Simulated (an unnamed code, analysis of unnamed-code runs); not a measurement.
**Mg_i (7-fold void) (0) in a 60-atom cell of MgB2C2 (Pnnm)**

Wanted: the geometry of Mg_i (7-fold void) at charge 0 in MgB2C2 (Pnnm), and the states that it brings. We take a cell of 60 host atoms with 1 Mg put in.

Method: plane-wave PAW DFT, PBEsol; relaxation and single points of a defect supercell, in the unnamed code.

## 1. Set-up

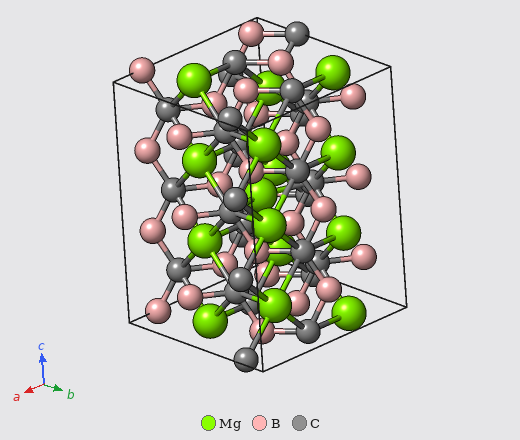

The cell as given, slightly off an axis (magnesium green, boron pink, carbon grey). Some periodic images of atoms are drawn too.

The cell holds 61 atoms: 13 Mg, 24 B and 24 C. Its edges and angles: a = 8.528 Å, b = 8.528 Å, c = 8.298 Å, α = 90.0°, β = 90.0°, γ = 65.6°. It derives from MgB2C2 (space group Pnnm). Nearest the centre at fractional (0.770, 0.185, 0.168): Mg61 at 0.00 Å, C15 at 2.12 Å, B32 at 2.12 Å, C13 at 2.12 Å, B6 at 2.12 Å, B12 at 2.13 Å, C38 at 2.25 Å, C18 at 2.26 Å.

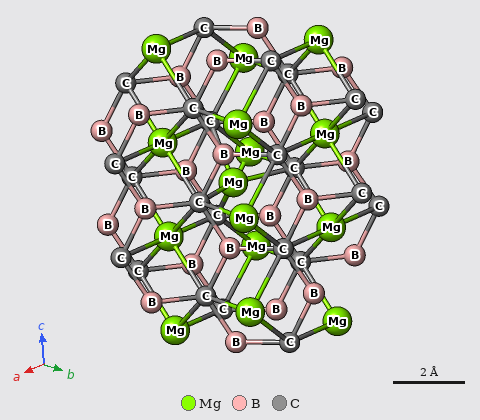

The atoms within 5 Å of the centre.

Known beforehand: the electronic dielectric constant, (10.49, 6.47, 9.36), and the static one, (15.97, 10.30, 13.23), from a response run on this crystal (DFPT, PBEsol) at that run's own cell.

The cell's shortest repeat is 8.3 Å.

The total moment is held at 2 μB.

## 2. Relaxation, PBEsol

Each atom starts 0.05 Å or so off its site in a random direction: a symmetric start keeps its symmetry, and would miss off-centre moves and Jahn–Teller distortions. Forces are taken at the zone centre alone. The moment is locked at 2 μB to get this spin state; other moments, where tried, are runs of their own.

q0_M2.relax_smeared/input.yaml

```yaml
crystal:
  lattice:
    - [4.61713647, 7.17054466, 0.0]
    - [-4.61713647, 7.17054466, 0.0]
    - [0.0, 0.0, 8.29776874]
  atoms:
    - { symbol: Mg, position: [0.0, 0.5, 0.16666667] }
    - { symbol: Mg, position: [0.5, 0.0, 0.16666667] }
    - { symbol: Mg, position: [0.0, 0.0, 0.0] }
    - { symbol: Mg, position: [0.5, 0.5, 0.0] }
    - { symbol: B, position: [0.30686821, 0.42273103, 0.16666667] }
    - { symbol: B, position: [0.80686821, 0.92273103, 0.16666667] }
    - { symbol: B, position: [0.19313179, 0.07726897, 0.16666667] }
    - { symbol: B, position: [0.69313179, 0.57726897, 0.16666667] }
    - { symbol: B, position: [0.42273103, 0.80686821, 0.0] }
    - { symbol: B, position: [0.92273103, 0.30686821, 0.0] }
    - { symbol: B, position: [0.07726897, 0.69313179, 0.0] }
    - { symbol: B, position: [0.57726897, 0.19313179, 0.0] }
    - { symbol: C, position: [0.002565, 0.21825059, 0.16666667] }
    - { symbol: C, position: [0.502565, 0.71825059, 0.16666667] }
    - { symbol: C, position: [0.497435, 0.28174941, 0.16666667] }
    - { symbol: C, position: [0.997435, 0.78174941, 0.16666667] }
    - { symbol: C, position: [0.21825059, 0.502565, 0.0] }
    - { symbol: C, position: [0.71825059, 0.002565, 0.0] }
    - { symbol: C, position: [0.28174941, 0.997435, 0.0] }
    - { symbol: C, position: [0.78174941, 0.497435, 0.0] }
    - { symbol: Mg, position: [0.0, 0.5, 0.5] }
    - { symbol: Mg, position: [0.5, 0.0, 0.5] }
    - { symbol: Mg, position: [0.0, 0.0, 0.33333333] }
    - { symbol: Mg, position: [0.5, 0.5, 0.33333333] }
    - { symbol: B, position: [0.30686821, 0.42273103, 0.5] }
    - { symbol: B, position: [0.80686821, 0.92273103, 0.5] }
    - { symbol: B, position: [0.19313179, 0.07726897, 0.5] }
    - { symbol: B, position: [0.69313179, 0.57726897, 0.5] }
    - { symbol: B, position: [0.42273103, 0.80686821, 0.33333333] }
    - { symbol: B, position: [0.92273103, 0.30686821, 0.33333333] }
    - { symbol: B, position: [0.07726897, 0.69313179, 0.33333333] }
    - { symbol: B, position: [0.57726897, 0.19313179, 0.33333333] }
    - { symbol: C, position: [0.002565, 0.21825059, 0.5] }
    - { symbol: C, position: [0.502565, 0.71825059, 0.5] }
    - { symbol: C, position: [0.497435, 0.28174941, 0.5] }
    - { symbol: C, position: [0.997435, 0.78174941, 0.5] }
    - { symbol: C, position: [0.21825059, 0.502565, 0.33333333] }
    - { symbol: C, position: [0.71825059, 0.002565, 0.33333333] }
    - { symbol: C, position: [0.28174941, 0.997435, 0.33333333] }
    - { symbol: C, position: [0.78174941, 0.497435, 0.33333333] }
    - { symbol: Mg, position: [0.0, 0.5, 0.83333333] }
    - { symbol: Mg, position: [0.5, 0.0, 0.83333333] }
    - { symbol: Mg, position: [0.0, 0.0, 0.66666667] }
    - { symbol: Mg, position: [0.5, 0.5, 0.66666667] }
    - { symbol: B, position: [0.30686821, 0.42273103, 0.83333333] }
    - { symbol: B, position: [0.80686821, 0.92273103, 0.83333333] }
    - { symbol: B, position: [0.19313179, 0.07726897, 0.83333333] }
    - { symbol: B, position: [0.69313179, 0.57726897, 0.83333333] }
    - { symbol: B, position: [0.42273103, 0.80686821, 0.66666667] }
    - { symbol: B, position: [0.92273103, 0.30686821, 0.66666667] }
    - { symbol: B, position: [0.07726897, 0.69313179, 0.66666667] }
    - { symbol: B, position: [0.57726897, 0.19313179, 0.66666667] }
    - { symbol: C, position: [0.002565, 0.21825059, 0.83333333] }
    - { symbol: C, position: [0.502565, 0.71825059, 0.83333333] }
    - { symbol: C, position: [0.497435, 0.28174941, 0.83333333] }
    - { symbol: C, position: [0.997435, 0.78174941, 0.83333333] }
    - { symbol: C, position: [0.21825059, 0.502565, 0.66666667] }
    - { symbol: C, position: [0.71825059, 0.002565, 0.66666667] }
    - { symbol: C, position: [0.28174941, 0.997435, 0.66666667] }
    - { symbol: C, position: [0.78174941, 0.497435, 0.66666667] }
    - { symbol: Mg, position: [0.769781, 0.184633, 0.167734] }
  host:
    repeats: [1, 1, 3]
    atoms:
      - { symbol: Mg, position: [0.0, 0.5, 0.5] }
      - { symbol: Mg, position: [0.5, 0.0, 0.5] }
      # ... 18 more atoms of the perfect host
basis:
  ecutwfc: 420
  xc_grid: 2
hamiltonian:
  xc: pbesol
  pseudopotentials: { kind: paw, paw: { folder: soft_1 }, xc_functional: pbe }
kpoints:
  mp_grid: { grid: [1, 1, 1] }
magnetization:
  spin_polarized: true
  initial_magnetization: 2
  spin_locking: { lock_magnetization: hard }
scf:
  occupations: { method: fermi_dirac, width: 0.01 }
  max_iter: 100
output:
  forces: true
  charged_corrections:
    epsilon: [10.49, 6.47, 9.36]
    static_epsilon: [15.97, 10.3, 13.23]
    defect_position: [0.769781, 0.184633, 0.167734]
relax:
  f_tol: 0.01
  max_steps: 80
  random_displacement: { amplitude: 0.05, seed: 2140 }
checkpoint:
  write: "../q0_M2.relax_smeared.run"
  compress: false
  write_wavefunctions: true
  write_every: 100000
```

Run with:

```
$ dft run input.yaml --threads 4 --pin off --max-ram 7536MiB --backend cpu --events-out ev --progress --plain --runs-dir out
```

Numbers of over 12 decimals in the logs are rounded to 6 here.

Log:

```text
[... repeated set-up lines and file paths are left out, and long positions are rounded to six places ...]
Engine: dft, aarch64-unknown-linux-gnu
Pseudopotentials: kind: paw
Pseudopotential: Mg, paw, valence charge 10, recommended cutoff 420 eV (normal), soft_1/Mg.paw
Pseudopotential: B, paw, valence charge 3, recommended cutoff 420 eV (normal), soft_1/B.paw
Pseudopotential: C, paw, valence charge 4, recommended cutoff 420 eV (normal), soft_1/C.paw
Functional definition: PBEsol
  exchange = pbesol_x
  correlation = pbesol_c
Crystal: 61 atoms, lattice volume = 549.435 Å³
Basis set: ecut = 420 eV, 10723 PW (Γ), exchange–correlation on 120×120×120 points (8 copies of the dense FFT grid, shifted against one another)
Bands: 211, of which v1, the nominal top of the filled ones, is band 149 counted from 1 (148 counted from 0)
Symmetry: 1 space group operations
k-points: 1
Non-local potential: Mg, projectors of the file, l = 0: 3, l = 1: 2, l = 2: 1
Non-local potential: B, projectors of the file, l = 0: 2, l = 1: 2, l = 2: 1
Non-local potential: C, projectors of the file, l = 0: 2, l = 1: 2, l = 2: 1
PAW form: soft (Blöchl's): semilocal exchange-correlation on the pseudo side does not see the compensation charge
PAW frozen core: Mg, regenerated for the run's functional, and the local potential with it (the file was generated under x = pbe(κ = 0.804, μ = 0.219515), c = pbe(β = 0.066725))
PAW frozen core: B, regenerated for the run's functional, and the local potential with it (the file was generated under x = pbe(κ = 0.804, μ = 0.219515), c = pbe(β = 0.066725))
PAW frozen core: C, regenerated for the run's functional, and the local potential with it (the file was generated under x = pbe(κ = 0.804, μ = 0.219515), c = pbe(β = 0.066725))
PAW one-centre angular grid: Mg, 110 points (default); XC on 64 Gauss nodes
PAW one-centre angular grid: B, 110 points (default); XC on 64 Gauss nodes
PAW one-centre angular grid: C, 110 points (default); XC on 64 Gauss nodes
Initial density: superposition of atomic densities (chi_scale 0.1, normalization cell, long waves kept (reshape's long-wave potential 0.19 eV rms))
Starting moments: Σ|m| = 2 μB on 61 of 61 sites
Initial wavefunctions: pseudopotential atomic-orbital guess
Functional: x = pbesol(κ = 0.804, μ = 0.123457), c = pbesol(β = 0.046)
SCF iter   1: F=—  HF=-34472.112293 eV  |F-HF|=—  |Δ(HF+E_count)|=         —  Δρ=5.44e-2 (↑5.22e-2 ↓5.44e-2)  dr2=7.84e1  dr2_m=8.34e-2  M=2.000 μB ∫|m|=2.005 μB  β_m=0.30  ethr=3.10e-3  ⟨swp⟩=6.0  Hψ=1784  notcnv=0  defer=36
preconditioner: auto → Resta (q_TF=auto, 2.464 Å⁻¹)  ε∞=3.8  [insulator: Δε(μ)=0.624 eV  Ē_g=13.081 eV  σ=0.010 eV  W_gap=1.00  n_scr=148 (ndim 8)  ℏωp=22.1 eV  f_vac=0.000  D(μ)=0.00/eV (n_scr^D=0)  ε∞_Penn≈3.8]
spin=Collinear: Resta preconditioning applied to the charge; magnetization (m = ρ↑ − ρ↓) channel mixes plain (no charge-response kernel on spin).
SCF iter   2: F=—  HF=-34456.770128 eV  |F-HF|=—  |Δ(HF+E_count)|=    1.53e1  Δρ=3.56e-2 (↑3.39e-2 ↓3.56e-2)  dr2=3.29e1  dr2_m=3.66e-2  M=2.000 μB ∫|m|=2.012 μB  β_m=0.55  ethr=3.10e-3  ⟨swp⟩=2.0  Hψ=675  notcnv=0  defer=113
SCF iter   3: F=—  HF=-34445.479139 eV  |F-HF|=—  |Δ(HF+E_count)|=    1.13e1  Δρ=6.58e-3 (↑6.32e-3 ↓6.58e-3)  dr2=1.12e0  dr2_m=3.69e-3  M=2.000 μB ∫|m|=2.097 μB  β_m=0.65  ethr=3.10e-3  ⟨swp⟩=4.0  Hψ=526  notcnv=0  defer=113
SCF iter   4: F=—  HF=-34445.188752 eV  |F-HF|=—  |Δ(HF+E_count)|=   2.90e-1  Δρ=1.70e-3 (↑1.70e-3 ↓1.61e-3)  dr2=6.36e-2  dr2_m=5.97e-4  M=2.000 μB ∫|m|=2.154 μB  β_m=0.80  ethr=3.74e-4  ⟨swp⟩=2.0  Hψ=674  notcnv=0  defer=114
SCF iter   5: F=—  HF=-34445.195636 eV  |F-HF|=—  |Δ(HF+E_count)|=   6.88e-3  Δρ=5.26e-4 (↑5.26e-4 ↓5.10e-4)  dr2=1.17e-2  dr2_m=9.58e-5  M=2.000 μB ∫|m|=2.177 μB  β_m=0.80  ethr=2.13e-5  ⟨swp⟩=3.0  Hψ=586  notcnv=0  defer=114
SCF iter   6: F=—  HF=-34445.196290 eV  |F-HF|=—  |Δ(HF+E_count)|=   6.54e-4  Δρ=1.72e-4 (↑1.57e-4 ↓1.72e-4)  dr2=7.57e-4  dr2_m=4.65e-6  M=2.000 μB ∫|m|=2.187 μB  β_m=0.90  ethr=3.92e-6  ⟨swp⟩=3.0  Hψ=525  notcnv=0  defer=114
SCF iter   7: F=—  HF=-34445.196731 eV  |F-HF|=—  |Δ(HF+E_count)|=   4.41e-4  Δρ=6.02e-5 (↑6.02e-5 ↓6.02e-5)  dr2=1.09e-4  dr2_m=4.53e-7  M=2.000 μB ∫|m|=2.189 μB  β_m=0.87  ethr=2.54e-7  ⟨swp⟩=2.0  Hψ=717  notcnv=0  defer=114
SCF iter   8: F=—  HF=-34445.196737 eV  |F-HF|=—  |Δ(HF+E_count)|=   6.40e-6  Δρ=1.45e-5 (↑1.45e-5 ↓1.39e-5)  dr2=5.64e-6  dr2_m=4.73e-8  M=2.000 μB ∫|m|=2.190 μB  β_m=0.90  ethr=3.66e-8  ⟨swp⟩=2.0  Hψ=603  notcnv=0  defer=114
SCF iter   9: F=-34445.196738 eV  HF=-34445.196738 eV  |F-HF|=2.00e-7  |Δ(HF+E_count)|=   7.92e-7  Δρ=4.19e-6 (↑4.12e-6 ↓4.19e-6)  dr2=5.50e-7  dr2_m=3.57e-9  M=2.000 μB ∫|m|=2.189 μB  ethr=8.39e-10  ⟨swp⟩=4.0  Hψ=1012  notcnv=0
SCF 1 converged in 9 iterations: F = -34445.196738 eV  dr2 = 5.50e-7
  greatest PAW one-centre occupation: 1.000 electrons in one spin orbital (limit 2), on the Mg atom at site 60 (counted from 0), in its partial waves of l = 1
relax step   1: F+E_penalty+E_count = -34445.19673797 eV  Δ(F+E_penalty+E_count) = +0.000e0 eV  max|allowed force component| = 3.797e0 eV/Å  Δτ_max = 0.0000 Å  (9 SCF iters, dr2 threshold 2.50e-6 eV, accepted)
[... the SCF cycles and remarks between the steps are left out from here to the last step ...]
relax step   2: F+E_penalty+E_count = -34447.49839042 eV  Δ(F+E_penalty+E_count) = -2.302e0 eV  max|allowed force component| = 1.767e0 eV/Å  Δτ_max = 0.1039 Å  (6 SCF iters, dr2 threshold 1.00e-4 eV, accepted)
relax step   3: F+E_penalty+E_count = -34448.49376547 eV  Δ(F+E_penalty+E_count) = -9.954e-1 eV  max|allowed force component| = 6.630e-1 eV/Å  Δτ_max = 0.2000 Å  (6 SCF iters, dr2 threshold 1.00e-4 eV, accepted)
relax step   4: F+E_penalty+E_count = -34448.62308147 eV  Δ(F+E_penalty+E_count) = -1.293e-1 eV  max|allowed force component| = 9.529e-2 eV/Å  Δτ_max = 0.2000 Å  (5 SCF iters, dr2 threshold 6.19e-5 eV, accepted)
relax step   5: F+E_penalty+E_count = -34448.62605716 eV  Δ(F+E_penalty+E_count) = -2.976e-3 eV  max|allowed force component| = 3.178e-2 eV/Å  Δτ_max = 0.0214 Å  (6 SCF iters, dr2 threshold 5.68e-7 eV, accepted)
SCF iter   1: F=—  HF=-34448.630491 eV  |F-HF|=—  |Δ(HF+E_count)|=         —  Δρ=7.26e-4 (↑6.78e-4 ↓7.26e-4)  dr2=9.54e-3  dr2_m=2.23e-5  M=2.000 μB ∫|m|=2.212 μB  β_m=0.30  ethr=3.98e-5  ⟨swp⟩=5.5  Hψ=1082  notcnv=0  defer=112
SCF iter   2: F=—  HF=-34448.629043 eV  |F-HF|=—  |Δ(HF+E_count)|=   1.45e-3  Δρ=5.13e-4 (↑4.78e-4 ↓5.13e-4)  dr2=4.02e-3  dr2_m=1.11e-5  M=2.000 μB ∫|m|=2.212 μB  β_m=0.60  ethr=3.20e-6  ⟨swp⟩=1.0  Hψ=486  notcnv=0  defer=112
SCF iter   3: F=—  HF=-34448.628034 eV  |F-HF|=—  |Δ(HF+E_count)|=   1.01e-3  Δρ=6.77e-5 (↑6.37e-5 ↓6.77e-5)  dr2=5.83e-5  dr2_m=2.26e-7  M=2.000 μB ∫|m|=2.212 μB  β_m=0.74  ethr=1.35e-6  ⟨swp⟩=2.0  Hψ=474  notcnv=0  defer=112
SCF iter   4: F=—  HF=-34448.628216 eV  |F-HF|=—  |Δ(HF+E_count)|=   1.82e-4  Δρ=1.04e-5 (↑1.02e-5 ↓1.04e-5)  dr2=2.21e-6  dr2_m=9.52e-9  M=2.000 μB ∫|m|=2.212 μB  β_m=0.78  ethr=1.96e-8  ⟨swp⟩=2.0  Hψ=504  notcnv=0  defer=112
SCF iter   5: F=—  HF=-34448.628216 eV  |F-HF|=—  |Δ(HF+E_count)|=   2.15e-7  Δρ=3.50e-6 (↑3.33e-6 ↓3.50e-6)  dr2=2.86e-7  dr2_m=8.10e-10  M=2.000 μB ∫|m|=2.212 μB  β_m=0.83  ethr=7.40e-10  ⟨swp⟩=2.0  Hψ=576  notcnv=0  defer=112
SCF iter   6: F=-34448.628216 eV  HF=-34448.628216 eV  |F-HF|=7.86e-10  |Δ(HF+E_count)|=   4.69e-8  Δρ=1.12e-6 (↑1.12e-6 ↓1.10e-6)  dr2=3.66e-8  dr2_m=8.51e-11  M=2.000 μB ∫|m|=2.212 μB  ethr=3.36e-11  ⟨swp⟩=3.5  Hψ=1027  notcnv=0
SCF 6 converged in 6 iterations: F = -34448.628216 eV  dr2 = 3.66e-8
relax step   6: F+E_penalty+E_count = -34448.62821614 eV  Δ(F+E_penalty+E_count) = -2.159e-3 eV  max|allowed force component| = 5.525e-3 eV/Å  Δτ_max = 0.0103 Å  (6 SCF iters, accepted)
NSCF: frozen V_eff on 1 k-points
the band table was solved once a step of the walk had ended and its energy, with any forces and stress, was formed, with the checks that follow a solve (1837 applications of the Hamiltonian). They found nothing against the state; [...]
SCF converged after 6 iterations
Stability checked in part: among states of this total moment the steps that led to this state did not find it unstable. No probe was made; neither looks for a lower state of another moment (fixed_total_moment; see scf.lower_state_search)
Magnetization: 2.0000 μB (150.0000 up, 148.0000 down)
Absolute magnetization: 2.2129 μB (∫|ρ↑−ρ↓|, with the PAW one-centre terms)
Spin contamination: 0.0050 ħ² per cell (⟨S²⟩ above its minimum at these occupations)
Per-site moments (μB) at R_I (Å): [(0.00336587, 0.955059), (0.00336577, 0.955059), (0.00350666, 0.932380), [... 58 left out ...]
Free energy (F): -34448.628216 eV
Harris-Foulkes:  -34448.628216 eV  (|F-HF|=7.86e-10)
Internal energy: -34448.628216 eV  (E = F + TS)
E sigma→0 (E₀):  -34448.628216 eV
Fermi energy:    9.632739 (↑ 9.809688, ↓ 9.113030) eV
--- Per-component energies (eV) ---
  E_band       = -3886.528998
  E_kinetic    = 4247.180156
  E_local      = -24826.053507  (includes V_loc(G=0)·N_el)
  E_nonlocal   = 3289.345769
  E_hartree    = 8485.009982
  E_xc         = -2270.406845
  E_vxc        = -2787.273999  (∫ρ·V_xc dr)
  E_paw        = -7864.794117  (= ΣΔE_a)
  E_vpaw       = -779.744588  (= ΣTr[D̂ρ^β])
  E_aug_tail   = -0.001218  (compensation charges beyond the density's cutoff)
  E_ewald      = -15510.533120
  E_core_change = 1.624684  (= ΣΔE_core)
  E_smearing   = -0.000000  (= −TS)
  E_closure    = -0.000000  (closes the sum)
  Σ components = -34448.628216   (vs F -34448.628216, Δ=0.00e0)
--- Forces (eV/Å), atoms counted from 1 ---
  atom   1  Mg     0.00101572    -0.00117690    -0.00003576
  atom   2  Mg    -0.00099371     0.00095858    -0.00017043
  atom   3  Mg     0.00021504     0.00141379     0.00029529
  [... 2 atoms left out ...]
  atom   6  B      0.00099557    -0.00184763    -0.00000041
  [... 5 atoms left out ...]
  atom  12  B     -0.00080963     0.00188717     0.00031553
  atom  13  C     -0.00287199     0.00118795     0.00040300
  [... 1 atom left out ...]
  atom  15  C      0.00310228    -0.00033358     0.00025499
  [... 2 atoms left out ...]
  atom  18  C      0.00084052    -0.00111555     0.00108216
  [... 4 atoms left out ...]
  atom  23  Mg    -0.00002002     0.00134656    -0.00029688
  [... 8 atoms left out ...]
  atom  32  B     -0.00076690     0.00108983    -0.00030207
  [... 5 atoms left out ...]
  atom  38  C      0.00033878    -0.00105334    -0.00100079
  [... 22 atoms left out ...]
  atom  61  Mg     0.00083861     0.00068461     0.00031925
  max |Σ_I F_I| component: 1.72e-6 eV/Å
--- Band table (eV) ---
  k-point 0 ↑: bands = ["-66.5724", "-66.5036", "-66.5034", "-66.5006", [... 203 left out ...] "17.3344", "17.3994", "17.4362", "17.4688"]
  k-point 0 ↓: bands = ["-66.5598", "-66.5026", "-66.5025", "-66.4997", [... 203 left out ...] "17.3821", "17.4504", "17.4891", "17.5535"]
--- Relaxed structure (6 steps of the walk, 6 accepted, 0 SCFs on fresh bases) ---
  F+E_penalty+E_count = -34448.62821614 eV   max|allowed force component| = 5.525e-3 eV/Å
  atoms:
    - { symbol: Mg, position: [-0.014846, 0.510936, 0.167136] }
    - { symbol: Mg, position: [0.513138, -0.013214, 0.167138] }
    - { symbol: Mg, position: [0.035470, -0.021462, -0.003096] }
    [... 2 atoms left out ...]
    - { symbol: B, position: [0.816003, 0.925364, 0.167136] }
    [... 5 atoms left out ...]
    - { symbol: B, position: [0.568146, 0.192614, -0.003270] }
    - { symbol: C, position: [0.010493, 0.221007, 0.167133] }
    [... 1 atom left out ...]
    - { symbol: C, position: [0.487776, 0.276710, 0.167134] }
    [... 2 atoms left out ...]
    - { symbol: C, position: [0.727386, 0.007306, 0.000949] }
    [... 4 atoms left out ...]
    - { symbol: Mg, position: [0.035470, -0.021460, 0.337365] }
    [... 8 atoms left out ...]
    - { symbol: B, position: [0.568162, 0.192619, 0.337539] }
    [... 5 atoms left out ...]
    - { symbol: C, position: [0.727383, 0.007294, 0.333322] }
    [... 22 atoms left out ...]
    - { symbol: Mg, position: [0.749130, 0.248863, 0.167116] }
```

It took 26 s on 4 threads of Arm Neoverse V2, shared host; peak memory 0.99 GiB; 1.7 min of CPU time.

The steps of the relaxation:

```tsv
step	energy less that of the first step (eV)	largest force component (eV/Å)
1	0.0000	3.7972
2	-2.3017	1.7667
3	-3.2970	0.6630
4	-3.4263	0.0953
5	-3.4293	0.0318
6	-3.4315	0.0055
```

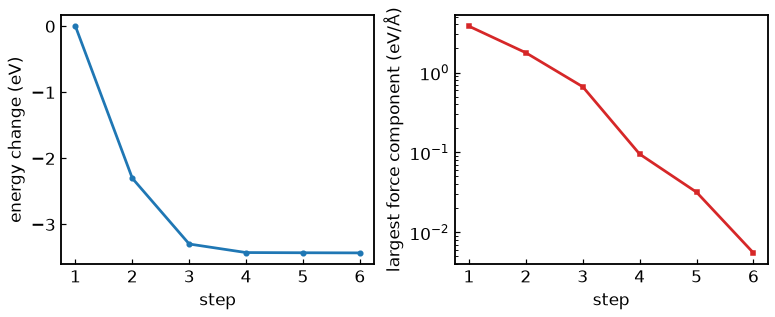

Energy and largest force along the relaxation.

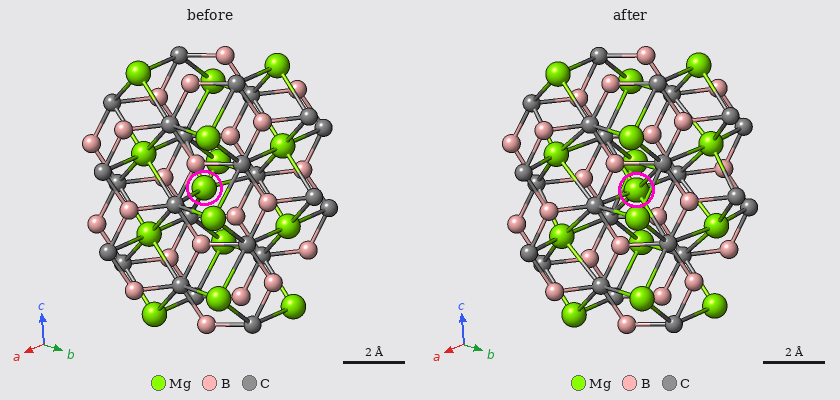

Before and after: the atoms that start within 5 Å of the centre. Mg61, which moves most, is ringed if it is among them.

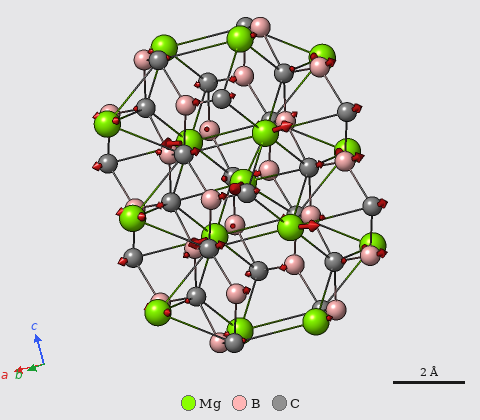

Displacements in the relaxation from the typed sites near the centre, exaggerated, the mean shift taken out; the longest in the cell stands for 0.50 Å.

The atoms that moved most (Å, from the sites as typed, ahead of the random displacement, the mean shift of all atoms taken out):

```tsv
atom	dx	dy	dz	length
Mg61	-0.387	0.321	-0.009	0.503
Mg23	0.268	0.109	0.030	0.291
Mg3	0.268	0.109	-0.029	0.291
Mg24	-0.255	-0.120	0.030	0.284
Mg4	-0.255	-0.120	-0.029	0.283
B5	-0.011	-0.156	0.000	0.156
B7	0.024	0.145	0.000	0.147
C37	0.016	-0.131	0.005	0.132
```

The largest force component ends at 0.0055 eV/Å, within the tolerance of 0.01 eV/Å. The energy fell by 3.43 eV, counted from the randomly displaced start.

Neighbours of Mg61 at the end:

```tsv
atom	distance (Å)
C15	2.142
C13	2.142
B12	2.286
B10	2.286
B32	2.286
B30	2.286
C18	2.549
C20	2.549
C38	2.549
C40	2.549
B6	2.576
B8	2.576
```

[end of part 1 of 2]

[Logs are printed without paths, hosts, clocks, repeated set-up lines and the standing remarks that a program may print on its own settings, such as how far it seeks lower states.]

[Hosts, paths, dates, database ids (printed as entryN), source tags and the programs' standing remarks are cut or masked in the printed files.]

[A defect's name tells the site on which it was built; relaxed atoms can leave that site.]

[For some hosts the program warned that the k-mesh of the response run may be too coarse for force constants and the static dielectric constant; such warnings are not shown here.]
